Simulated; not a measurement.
**Geometry relaxation of N₂**

The run: geometry relaxation of N₂. Method and program: RKS PBE0-D4/def2-TZVP.

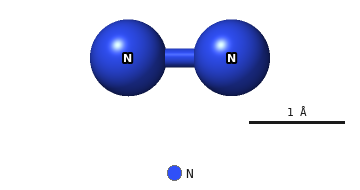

Fig. 1: The structure as given in the input (ball-and-stick view, seen on its broad side).

**Input file**
```yaml
crystal:
  periodic: [false, false, false]
  atoms:
    - {symbol: N, position_ang: [0.164314, -0.102467, 2.750350]}
    - {symbol: N, position_ang: [-0.077822, 0.527196, 1.895010]}
basis:
  gaussian: {orbitals: def2-TZVP}
hamiltonian: {xc: pbe0, dispersion: d4}
relax: {f_tol: 0.005, max_steps: 200}
```

Launch command:
```bash
dft run in.yaml --threads 2 --pin off --events-out ev --progress --plain --max-ram 5222MiB
```

**What the program printed**
```
Functional definition: PBE0
  name "PBE0"
  cite "Adamo & Barone, J. Chem. Phys. 110, 6158 (1999) doi:10.1063/1.478522"
  cite "Perdew, Burke & Ernzerhof, Phys. Rev. Lett. 77, 3865 (1996) doi:10.1103/PhysRevLett.77.3865"
  parent pbe
  parameter a = 0.25
  parameter kappa = 0.804
  parameter beta = 0.06672455060314922
  exchange = (1 - a)*pbe_x(kappa = kappa, mu = beta*pi^2/3) + a*exact_x
  correlation = pbe_c(beta = beta)
310 factors; their error is unknown
mean field evaluation 1: about -2977.2102 eV, gradient 2.3e1 eV
mean field evaluation 2: about -2977.7437 eV, gradient 1.5e1 eV
mean field evaluation 4: about -2978.1695 eV, gradient 6.8e-2 eV
mean field evaluation 8: about -2978.1854 eV, gradient 3.4e-3 eV
mean field -2978.18540565 eV, -109.4462949710 hartree, gradient 3.9e-6 eV, S^2 0.000000; 0 other end points of the search recorded, 0 dependent functions left out
the calculation of the forces begins
reference -2978.18542137 eV, -109.4462955487 hartree; 7, 7 occupied and 55, 55 virtual orbitals, 310 factors
relax step   1: F+E_penalty+E_count = -2978.19339490 eV  Δ(F+E_penalty+E_count) = +0.000e0 eV  max|allowed force component| = 1.453e-2 eV/Å  Δτ_max = 0.0000 Å  (22 SCF iters, accepted)
these checks for a lower state are left out or cut short: starts, cluster_reference, orbital_swaps, neighbouring_geometries, increment
310 factors; their error is unknown
mean field evaluation 16: about -2978.1853 eV, gradient 2.5e-1 eV
mean field -2978.18540669 eV, -109.4462950093 hartree, gradient 4.7e-6 eV, S^2 0.000000; 0 other end points of the search recorded, 0 dependent functions left out
the calculation of the forces begins
reference -2978.18542241 eV, -109.4462955870 hartree; 7, 7 occupied and 55, 55 virtual orbitals, 310 factors
relax step   2: F+E_penalty+E_count = -2978.19339594 eV  Δ(F+E_penalty+E_count) = -1.040e-6 eV  max|allowed force component| = 2.700e-3 eV/Å  Δτ_max = 0.0001 Å  (28 SCF iters, accepted)
310 factors; their error is unknown
mean field evaluation 32: about -2978.1695 eV, gradient 6.8e-2 eV
mean field -2978.18540669 eV, -109.4462950093 hartree, gradient 4.7e-6 eV, S^2 0.000000; 1 other end points of the search recorded, 0 dependent functions left out
the calculation of the forces begins
reference -2978.18542241 eV, -109.4462955870 hartree; 7, 7 occupied and 55, 55 virtual orbitals, 310 factors
Total energy: -2978.19341166 eV, -109.4465891866 hartree
Atom 0 at     0.164329    -0.102507     2.750404 Å, force    -0.000764     0.001988    -0.002700 eV/Å
Atom 1 at    -0.077837     0.527236     1.894956 Å, force     0.000764    -0.001988     0.002700 eV/Å
Dipole moment:     0.000000    -0.000000     0.000000 e Å
```

**Trajectory as extended XYZ (Å, eV, eV/Å), 2 frames, from step=1 to step=2**
```
2
Properties=species:S:1:pos:R:3:forces:R:3 step=1 energy=-2978.19339
N     0.1643   -0.1025    2.7504    0.0041  -0.0107   0.0145
N    -0.0778    0.5272    1.8950   -0.0041   0.0107  -0.0145
2
Properties=species:S:1:pos:R:3:forces:R:3 step=2 energy=-2978.19340
N     0.1643   -0.1025    2.7504   -0.0008   0.0020  -0.0027
N    -0.0778    0.5272    1.8950    0.0008  -0.0020   0.0027
```

**Results in brief**

```tsv
quantity	value
outcome	converged
total energy	−2978.1934 eV
mean-field energy	−2978.1854 eV
dispersion energy	−0.0080 eV
SCF solution under orbital rotations	stable
largest force (length of the vector) at the end	0.003 eV/Å
dipole moment	0.00 D
hardware	2 threads of Arm Neoverse V1, 23 GiB of memory available, shared host
wall time	0.8 s (CPU time 1.4 s)
peak memory	0.35 GiB
```
